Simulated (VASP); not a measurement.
# Sn4Pd with PBE + D3(BJ): from relaxation to properties, part 3 of 5

How well does PBE + D3(BJ) reproduce what experiment finds for Sn4Pd? The cell is relaxed first, and properties follow on it. The start is a cell from a database of measured crystal structures.

VASP 6.6.1, plane waves and PAW; the level of theory is named at each step.

Still holding for the runs below: The k-mesh is coarse for a metal.

So far. Step 3 (Relaxing cell and atoms (PBE + D3(BJ))): It ends with a largest force of 0.008 eV/Å and a pressure of 0.02 GPa. The volume lies +0.8 % from that of the database's start. Step 4 (Density, ELF and potential (PBE + D3(BJ))): The pressure is 0.00 GPa and the largest force 0.017 eV/Å.

## (5) Bands along the symmetry lines (PBE + D3(BJ))

Level of this step: PBE with D3(BJ); plane waves and PAW (Sn_d, Pd) (VASP).

The mesh alone shows little of the dispersion and can miss band extrema, so KPOINTS_OPT adds a path through the symmetry points after the self-consistent cycle.

INCAR

```
SYSTEM = Sn4Pd
PREC = Accurate
ENCUT = 400
EDIFF = 1E-06
NELM = 100
ISMEAR = 1
SIGMA = 0.2
LREAL = .FALSE.
ALGO = Normal
GGA = PE
IVDW = 12
NBANDS = 95
LASPH = .TRUE.
LORBIT = 11
LWAVE = .FALSE.
LCHARG = .FALSE.
KPAR = 4
NCORE = 2
```

POSCAR

```
Sn4Pd
1.0
    3.2378176200     -5.7858498800      0.0000000000
    3.2378176200      5.7858498800      0.0000000000
    0.0000000000      0.0000000000      6.3351411800
Sn Pd
8 2
Direct
    0.0417792750      0.2979906100      0.8302381140
    0.7020093900      0.9582207250      0.1697618860
    0.5417792750      0.7979906100      0.6697618860
    0.2020093900      0.4582207250      0.3302381140
    0.4582207250      0.2020093900      0.6697618860
    0.7979906100      0.5417792750      0.3302381140
    0.9582207250      0.7020093900      0.8302381140
    0.2979906100      0.0417792750      0.1697618860
    0.5000000000      0.5000000000      0.0000000000
    0.0000000000      0.0000000000      0.5000000000
```

KPOINTS

```
Automatic mesh
0
Gamma
4 4 3
0 0 0
```

KPOINTS_OPT

```
Line mode
12
Line-mode
Reciprocal
  0.00000000   0.00000000   0.00000000 GAMMA
  0.32829075   0.32829075   0.00000000 X

  0.32829075   0.32829075   0.00000000 X
  0.00000000   0.50000000   0.00000000 S

  0.00000000   0.50000000   0.00000000 S
  0.00000000   0.50000000   0.50000000 R

  0.00000000   0.50000000   0.50000000 R
  0.32829075   0.32829075   0.50000000 A

  0.32829075   0.32829075   0.50000000 A
  0.00000000   0.00000000   0.50000000 Z

  0.00000000   0.00000000   0.50000000 Z
  0.00000000   0.00000000   0.00000000 GAMMA

  0.00000000   0.00000000   0.00000000 GAMMA
 -0.50000000   0.50000000   0.00000000 Y

 -0.50000000   0.50000000   0.00000000 Y
 -0.32829075   0.67170925   0.00000000 X1

 -0.32829075   0.67170925   0.00000000 X1
 -0.32829075   0.67170925   0.50000000 A1

 -0.32829075   0.67170925   0.50000000 A1
 -0.50000000   0.50000000   0.50000000 T

 -0.50000000   0.50000000   0.50000000 T
 -0.50000000   0.50000000   0.00000000 Y

  0.00000000   0.00000000   0.50000000 Z
 -0.50000000   0.50000000   0.50000000 T
```

Potentials, in the order of the species: Sn_d and Pd (PBE family, release 64).

Run with:

```sh
$ mpirun -np 8 vasp_std
```

The program printed:

```text
[... set-up lines as in an earlier step ...]
 entering main loop
       N       E                     dE             d eps       ncg     rms          rms(c)
DAV:   1     0.152601376818E+04    0.15260E+04   -0.48788E+04  2971   0.193E+03
DAV:   2     0.243841734357E+03   -0.12822E+04   -0.12168E+04  2660   0.591E+02
DAV:   3    -0.248808291019E+02   -0.26872E+03   -0.25823E+03  2799   0.202E+02
DAV:   4    -0.435678219540E+02   -0.18687E+02   -0.18459E+02  3096   0.596E+01
DAV:   5    -0.441015819779E+02   -0.53376E+00   -0.53339E+00  3104   0.106E+01    0.901E+00
DAV:   6    -0.437162084571E+02    0.38537E+00   -0.12778E+00  3348   0.536E+00    0.449E+00
DAV:   7    -0.436039172328E+02    0.11229E+00   -0.28830E-01  3073   0.360E+00    0.283E+00
DAV:   8    -0.435449129034E+02    0.59004E-01   -0.16778E-01  2922   0.185E+00    0.383E-01
DAV:   9    -0.435441781300E+02    0.73477E-03   -0.19446E-02  3498   0.747E-01    0.211E-01
DAV:  10    -0.435441020127E+02    0.76117E-04   -0.21780E-03  3394   0.202E-01    0.550E-02
DAV:  11    -0.435440852175E+02    0.16795E-04   -0.18144E-04  2994   0.624E-02    0.324E-02
DAV:  12    -0.435440930666E+02   -0.78491E-05   -0.38063E-05  2842   0.267E-02    0.725E-03
DAV:  13    -0.435440903231E+02    0.27435E-05   -0.52497E-06  2562   0.126E-02    0.365E-03
DAV:  14    -0.435440896305E+02    0.69261E-06   -0.55413E-07  1643   0.309E-03
   1 F= -.47913778E+02 E0= -.47915278E+02  d E =0.449813E-02
 Start KPOINTS_OPT (optional k-point list driver)
k-point batch [1-14\144]
       N       E                     dE             ncg
DAV:   1     0.112009430704E+05   -0.75660E+04     2943
DAV:   2    -0.686260586405E+04   -0.18064E+05     2660
DAV:   3    -0.106583010523E+05   -0.37957E+04     2807
DAV:   4    -0.109188189917E+05   -0.26052E+03     3080
DAV:   5    -0.109262739701E+05   -0.74550E+01     3113
DAV:   6    -0.109266473074E+05   -0.37334E+00     3830
DAV:   7    -0.109266516880E+05   -0.43806E-02     3729
DAV:   8    -0.109266518216E+05   -0.13355E-03     3829
DAV:   9    -0.109266518235E+05   -0.18935E-05     2065
DAV:  10    -0.109266518240E+05   -0.47305E-06     1785
[...]
k-point batch [141-144\144]
       N       E                     dE             ncg
DAV:   1     0.228682437189E+05   -0.69553E+04      837
DAV:   2     0.177928821955E+05   -0.50754E+04      760
DAV:   3     0.167522033822E+05   -0.10407E+04      811
DAV:   4     0.166776733365E+05   -0.74530E+02      865
DAV:   5     0.166755078987E+05   -0.21654E+01      880
DAV:   6     0.166753975507E+05   -0.11035E+00     1100
DAV:   7     0.166753963861E+05   -0.11645E-02     1072
DAV:   8     0.166753963532E+05   -0.32949E-04     1086
DAV:   9     0.166753963527E+05   -0.48658E-06      584
```

Elapsed: 2 min, on 8 MPI ranks of Intel Xeon 6975P-C (Granite Rapids), shared host; peak memory 2.8 GiB.

OUTCAR, selected parts (step 5):

```text
 Found     14 irreducible k-points:

   k-points           NKPTS =     14   k-points in BZ     NKDIM =     14   number of bands    NBANDS=     95

   NELECT =     132.0000    total number of electrons

 E-fermi :   8.8238

 k-point     1 :       0.0000    0.0000    0.0000
  band No.  band energies     occupation
    ...
     65       7.9555      2.00000
     66       8.3732      2.00650
     67       8.5993      2.06720
     68       8.6871      1.90793
     69       8.7596      1.51328
     70       9.0969     -0.06591
     71       9.7961     -0.00000
     72      12.0411     -0.00000
     73      12.4348     -0.00000
     74      13.2428      0.00000
    ...

 k-point     2 :       0.2500    0.0000    0.0000
  band No.  band energies     occupation
    ...
     63       6.7560      2.00000
     64       7.3198      2.00000
     65       7.5367      2.00000
     66       8.5579      2.06801
     67       8.8448      0.82324
     68       9.3600     -0.00099
     69       9.8876     -0.00000
     70       9.9767     -0.00000
     71      10.6365     -0.00000
     72      10.9490     -0.00000
    ...

 Edisp (eV)   -4.36969

  Total      -0.00311     0.09813    -0.09828     0.00000     0.00000     0.00000
  in kB      -0.02102     0.66238    -0.66337     0.00000     0.00000     0.00000
  external pressure =       -0.01 kB  Pullay stress =        0.00 kB

 POSITION                                       TOTAL-FORCE (eV/Angst)
 -----------------------------------------------------------------------------------
      1.10011      1.48240      5.25968        -0.009233     -0.013970      0.004549
      5.37552      1.48240      1.07547         0.009233     -0.013970     -0.004549
      4.33793      1.48240      4.24304        -0.009233     -0.013970     -0.004549
      2.13770      1.48240      2.09211         0.009233     -0.013970      0.004549
      2.13770     -1.48240      4.24304         0.009233      0.013970     -0.004549
      4.33793     -1.48240      2.09211        -0.009233      0.013970      0.004549
      5.37552     -1.48240      5.25968         0.009233      0.013970      0.004549
      1.10011     -1.48240      1.07547        -0.009233      0.013970     -0.004549
      3.23782      0.00000      0.00000         0.000000      0.000000      0.000000
      0.00000      0.00000      3.16757         0.000000      0.000000      0.000000
 -----------------------------------------------------------------------------------
    total drift:                                0.000000      0.000000      0.000000

  FREE ENERGIE OF THE ION-ELECTRON SYSTEM (eV)
  ---------------------------------------------------
  free  energy   TOTEN  =       -47.9137781298 eV

  energy  without entropy=      -47.9182762620  energy(sigma->0) =      -47.91527751

[... 11 parts as in an earlier step ...]

[... 3 further parts left out ...]
```

Spin-orbit coupling is off here; with elements this heavy it splits and shifts levels by tenths of an eV or more.

This step gave:

```
bands    : 95
pressure : -7.34e-4 GPa
```

The electronic bands at the labelled points (eV, zero at the Fermi level; # counts the bands kept):

| point | #23 | #24 | #25 | #26 | #27 | #28 | #29 | #30 |
| --- | --- | --- | --- | --- | --- | --- | --- | --- |
| Γ | -2.06 | -1.85 | -0.87 | -0.45 | -0.22 | -0.14 | -0.06 | 0.27 |
| X | -0.85 | -0.59 | -0.45 | 0.22 | 0.30 | 0.97 | 0.99 | 1.10 |
| S | -1.57 | -1.57 | -0.98 | -0.98 | 1.03 | 1.03 | 1.48 | 1.48 |
| R | -0.92 | -0.92 | -0.35 | -0.35 | 0.32 | 0.32 | 1.15 | 1.15 |
| A | -0.51 | -0.51 | 0.00 | 0.00 | 0.67 | 0.67 | 1.30 | 1.30 |
| Z | -2.49 | -2.49 | -0.93 | -0.93 | 2.60 | 2.60 | 2.81 | 2.81 |
| Γ | -2.06 | -1.85 | -0.87 | -0.45 | -0.22 | -0.14 | -0.06 | 0.27 |
| Y | -1.87 | -1.33 | -1.01 | -0.31 | -0.14 | 0.98 | 1.35 | 1.81 |
| X1 | -0.85 | -0.59 | -0.45 | 0.22 | 0.30 | 0.97 | 0.99 | 1.10 |
| A1 | -0.51 | -0.51 | 0.00 | 0.00 | 0.67 | 0.67 | 1.30 | 1.30 |
| T | -0.86 | -0.86 | -0.05 | -0.05 | 0.44 | 0.44 | 1.00 | 1.00 |
| Y | -1.87 | -1.33 | -1.01 | -0.31 | -0.14 | 0.98 | 1.35 | 1.81 |
| jump to Z | -2.49 | -2.49 | -0.93 | -0.93 | 2.60 | 2.60 | 2.81 | 2.81 |
| T | -0.86 | -0.86 | -0.05 | -0.05 | 0.44 | 0.44 | 1.00 | 1.00 |

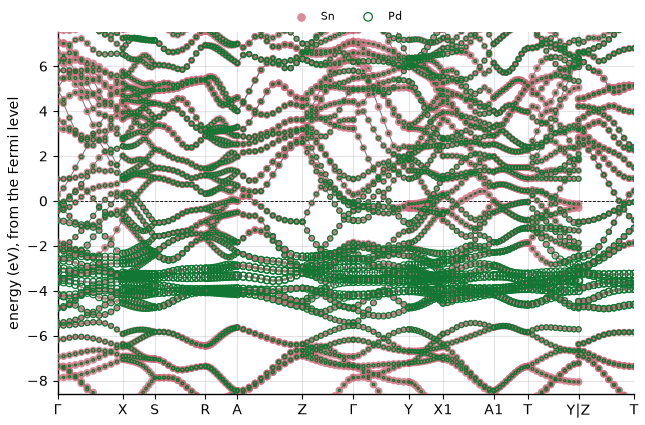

Electronic bands along the path; dots are coloured as in the legend, and their area grows with the weight.

There is no gap at this level.

## (6) Density of states (PBE + D3(BJ))

Here the states are counted by energy and projected on the atoms. The mesh is finer than in the run before.

Edit INCAR of step 5 so:

```diff
@@ -5,3 +5,3 @@
 NELM = 100
-ISMEAR = 1
+ISMEAR = -5
 SIGMA = 0.2
@@ -16,3 +16,3 @@
 LCHARG = .FALSE.
-KPAR = 4
-NCORE = 2
+KPAR = 8
+NEDOS = 2001
```

POSCAR is that of step 5.

KPOINTS

```
Automatic mesh
0
Gamma
5 5 5
0 0 0
```

Run with:

```sh
$ mpirun -np 8 vasp_std
```

The program printed:

```text
[banner, memory and clock lines left out]
running    8 mpi-ranks, on    1 nodes
 distrk:  each k-point on    1 cores,    8 groups
 distr:  one band on    1 cores,    1 groups

 POSCAR found type information on POSCAR SnPd
 POSCAR found :  2 types and      10 ions
|                                                                             |
|           W    W    AA    RRRRR   N    N  II  N    N   GGGG   !!!           |
|           W    W   A  A   R    R  NN   N  II  NN   N  G    G  !!!           |
|           W    W  A    A  R    R  N N  N  II  N N  N  G       !!!           |
|           W WW W  AAAAAA  RRRRR   N  N N  II  N  N N  G  GGG   !            |
|           WW  WW  A    A  R   R   N   NN  II  N   NN  G    G                |
|           W    W  A    A  R    R  N    N  II  N    N   GGGG   !!!           |
|                                                                             |
|     For optimal performance we recommend to set                             |
|       NCORE = 2 up to number-of-cores-per-socket                            |
|     NCORE specifies how many cores store one orbital (NPAR=cpu/NCORE).      |
|     This setting can greatly improve the performance of VASP for DFT.       |
|     The default, NCORE=1 might be grossly inefficient on modern             |
|     multi-core architectures or massively parallel machines. Do your        |
|     Unfortunately you need to use the default for GW and RPA                |
|     calculations (for HF NCORE is supported but not extensively tested      |
|     yet).                                                                   |
|                                                                             |

 LDA part: xc-table for (Slater+PW92), standard interpolation
 POSCAR, INCAR and KPOINTS ok, starting setup
 FFT: planning ... GRIDC
 FFT: planning ... GRID_SOFT
 FFT: planning ... GRID
 WAVECAR not read
 entering main loop
       N       E                     dE             d eps       ncg     rms          rms(c)
DAV:   1     0.153309111419E+04    0.15331E+04   -0.48700E+04  5638   0.192E+03
DAV:   2     0.246849625853E+03   -0.12862E+04   -0.12201E+04  5130   0.589E+02
DAV:   3    -0.244480769644E+02   -0.27130E+03   -0.26043E+03  5409   0.203E+02
DAV:   4    -0.434000820114E+02   -0.18952E+02   -0.18700E+02  5980   0.598E+01
DAV:   5    -0.439356038535E+02   -0.53552E+00   -0.53507E+00  5933   0.106E+01    0.907E+00
DAV:   6    -0.435535797025E+02    0.38202E+00   -0.14986E+00  6508   0.567E+00    0.454E+00
DAV:   7    -0.434195660068E+02    0.13401E+00   -0.34909E-01  5813   0.380E+00    0.300E+00
DAV:   8    -0.433561200715E+02    0.63446E-01   -0.18935E-01  5678   0.193E+00    0.401E-01
DAV:   9    -0.433556584061E+02    0.46167E-03   -0.20383E-02  6757   0.769E-01    0.221E-01
DAV:  10    -0.433553565819E+02    0.30182E-03   -0.22501E-03  6613   0.208E-01    0.555E-02
DAV:  11    -0.433553944177E+02   -0.37836E-04   -0.18356E-04  5868   0.626E-02    0.320E-02
DAV:  12    -0.433553813664E+02    0.13051E-04   -0.38806E-05  5502   0.270E-02    0.759E-03
DAV:  13    -0.433553796148E+02    0.17517E-05   -0.55454E-06  4924   0.136E-02    0.361E-03
DAV:  14    -0.433553768881E+02    0.27267E-05   -0.58196E-07  3129   0.314E-03    0.128E-03
DAV:  15    -0.433553779864E+02   -0.10983E-05   -0.13383E-07  3076   0.195E-03    0.430E-04
DAV:  16    -0.433553783005E+02   -0.31410E-06   -0.55365E-08  3069   0.127E-03
   1 F= -.47725067E+02 E0= -.47725067E+02  d E =0.000000E+00
|                                                                             |
|           W    W    AA    RRRRR   N    N  II  N    N   GGGG   !!!           |
|           W    W   A  A   R    R  NN   N  II  NN   N  G    G  !!!           |
|           W    W  A    A  R    R  N N  N  II  N N  N  G       !!!           |
|           W WW W  AAAAAA  RRRRR   N  N N  II  N  N N  G  GGG   !            |
|           WW  WW  A    A  R   R   N   NN  II  N   NN  G    G                |
|           W    W  A    A  R    R  N    N  II  N    N   GGGG   !!!           |
|                                                                             |
|     Tetrahedron method does not include variations of the Fermi             |
|     occupations, so forces and stress will be inaccurate. We suggest        |
|     using a different smearing scheme ISMEAR = 1 or 2 for metals in         |
|     relaxations.                                                            |
|                                                                             |
```

It took 41 s on 8 MPI ranks; peak memory 3.9 GiB; 5.4 min of CPU time.

Parts of OUTCAR (step 6):

```text
   k-points           NKPTS =     27   k-points in BZ     NKDIM =     27   number of bands    NBANDS=     95

   NELECT =     132.0000    total number of electrons

 E-fermi :   8.7695

 k-point     1 :       0.0000    0.0000    0.0000
  band No.  band energies     occupation
    ...
     63       6.7635      2.00000
     64       6.9703      2.00000
     65       7.9441      2.00000
     66       8.3657      2.00315
     67       8.5838      1.94561
     68       8.6778      0.11771
     69       8.7565      0.00036
     70       9.0969      0.00000
     71       9.7916      0.00000
     72      12.0403      0.00000
    ...

 Edisp (eV)   -4.36969

  Total      -0.44812    -0.08808     0.15460     0.00000     0.00000     0.00000
  in kB      -3.02479    -0.59456     1.04355     0.00000     0.00000     0.00000
  external pressure =       -0.86 kB  Pullay stress =        0.00 kB

 POSITION                                       TOTAL-FORCE (eV/Angst)
 -----------------------------------------------------------------------------------
      1.10011      1.48240      5.25968        -0.003305     -0.038183      0.013465
      5.37552      1.48240      1.07547         0.003305     -0.038183     -0.013465
      4.33793      1.48240      4.24304        -0.003305     -0.038183     -0.013465
      2.13770      1.48240      2.09211         0.003305     -0.038183      0.013465
      2.13770     -1.48240      4.24304         0.003305      0.038183     -0.013465
      4.33793     -1.48240      2.09211        -0.003305      0.038183      0.013465
      5.37552     -1.48240      5.25968         0.003305      0.038183      0.013465
      1.10011     -1.48240      1.07547        -0.003305      0.038183     -0.013465
      3.23782      0.00000      0.00000         0.000000     -0.000000      0.000000
      0.00000      0.00000      3.16757         0.000000     -0.000000      0.000000
 -----------------------------------------------------------------------------------
    total drift:                                0.000000      0.000000      0.000000

  FREE ENERGIE OF THE ION-ELECTRON SYSTEM (eV)
  ---------------------------------------------------
  free  energy   TOTEN  =       -47.7250667999 eV

  energy  without entropy=      -47.7250667999  energy(sigma->0) =      -47.72506680

[... 7 parts as in an earlier step ...]

[... 9 further parts left out ...]
```

With tetrahedra the forces and stress of a metal are not exact derivatives of the energy.

This step gave:

* SCF cycles: 16
* irreducible k-points: 27
* free energy (TOTEN): -47.73 eV
* Fermi energy: 8.770 eV
* pressure: -0.08586 GPa
* DOS at the Fermi level: 3.078 states/eV/cell

The density of states has structure finer than the step of the table below, so its rows give means over 1 eV, whole bins alone (the curve runs from -12.0 to 2.95 eV). Peaks (eV: height): total -3.9: 28.5, -3.5: 20.3, -3.2: 15.1, -2.4: 8.46; Pd d -3.9: 19.1, -3.5: 14.6, -3.2: 9.45; Sn p -3.9: 3.36, -0.2: 2.69, 1.6: 2.78, 2.5: 2.16; Sn s -9.2: 2.20, -7.5: 2.86, -6.2: 3.04, -5.7: 2.31; Pd p -2.0: 0.294, -1.4: 0.301, -0.9: 0.295, -0.4: 0.384.

States under -12.0 eV and over 2.9 eV are left out. Density of states against energy, zero at the Fermi level; means over each step; values in states/eV/cell:

| energy (eV) | total | Pd d | Sn p | Sn s | Pd p | Pd s |
| --- | --- | --- | --- | --- | --- | --- |
| -11 | 0.426 | 4.3e-4 | 0.00631 | 0.218 | 0.00181 | 0.0243 |
| -10 | 1.66 | 0.00476 | 0.0575 | 0.829 | 0.0174 | 0.0823 |
| -9 | 2.45 | 0.0247 | 0.128 | 1.24 | 0.0484 | 0.0564 |
| -8 | 3.51 | 0.130 | 0.204 | 1.80 | 0.0638 | 0.0702 |
| -7 | 3.84 | 0.319 | 0.229 | 1.96 | 0.0641 | 0.0677 |
| -6 | 4.04 | 0.681 | 0.238 | 1.96 | 0.0738 | 0.0280 |
| -5 | 1.64 | 0.563 | 0.378 | 0.0784 | 0.0106 | 0.0527 |
| -4 | 11.1 | 6.77 | 1.51 | 0.220 | 0.0752 | 0.144 |
| -3 | 9.77 | 6.00 | 1.14 | 0.478 | 0.0913 | 0.246 |
| -2 | 6.57 | 1.79 | 1.75 | 0.467 | 0.245 | 0.111 |
| -1 | 4.39 | 0.550 | 1.46 | 0.363 | 0.231 | 0.0543 |
| 0 | 4.43 | 0.479 | 1.50 | 0.455 | 0.198 | 0.0489 |
| 1 | 4.35 | 0.458 | 1.45 | 0.501 | 0.133 | 0.0478 |
| 2 | 5.31 | 0.480 | 1.89 | 0.439 | 0.111 | 0.0778 |

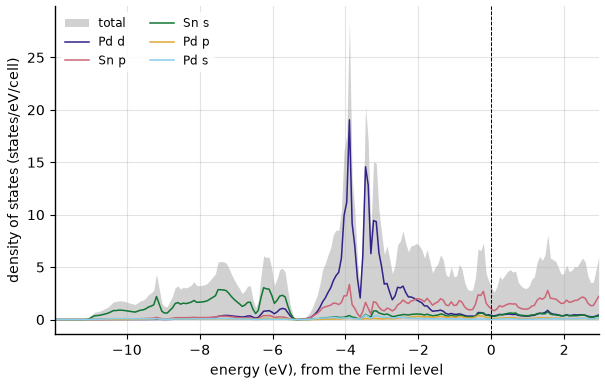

Density of states against energy.

The finer mesh and the other smearing move the Fermi level by -0.05 eV from the 4×4×3 run, one measure of the sampling error in the zero of the bands above. Of the states within 0.3 eV of the Fermi level, the largest shares in the PAW spheres are Sn p 34 %, Pd d 11 % and Sn s 10 %. The rest lies in smaller channels or between the spheres.

(Part 3 of 5 ends here.)

[Lines on the potential files, build, host, timing and source positions are cut from VASP's logs without a mark.]

[Logs are printed without paths, hosts, clocks, repeated set-up lines and the standing remarks that a program may print on its own settings, such as how far it seeks lower states.]

[Hosts, paths, dates, database ids (printed as entryN), source tags and the programs' standing remarks are cut or masked in the printed files.]

[A measured line is paired with the nearest computed mode of its activity, which favours agreement.]

[In band tables of VASP the shares of atoms and orbitals are scaled to a sum of 1 inside the atoms' spheres.]
